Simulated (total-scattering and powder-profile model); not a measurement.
# Reading crystallite size from peak widths: C

Diamond (C), cubic, space group Fd3̄m (No. 227); a = 3.567 Å. The lines were simulated for Cu Kα₁ and Kα₂ radiation with everything equal but the crystallites: large ones, ones of 50 nm and 12 nm, and ones with a microstrain of 0.4 %. The left panel shows the shape that the simulation gives one line, without its neighbours; the right one shows the widths of all lines. All widths are those of the Kα₁ line alone; the Kα₂ line beside it widens the peak that is measured.

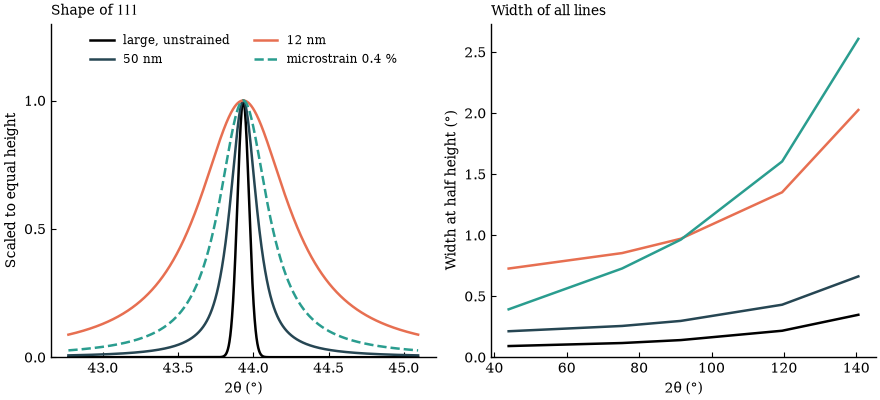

(111) at 43.9° is 0.091° wide for large, unstrained crystallites, which is the instrument's share, and 0.726° for crystallites of 12 nm. Scherrer's formula D = 0.9λ/(β cos θ), with the difference of 0.635° as β, gives 13.5 nm against the 12 nm put in; the two widths don't simply add, since the instrument's part is Gaussian and that of the size Lorentzian. Microstrain, a spread of the lattice constants, broadens lines by 4ε tan θ and so acts most at high angles (0.392° to 2.607° wide over this range at 0.4 %), while the size broadens them by 1/cos θ, nearly evenly at low angles. That difference tells the two apart.
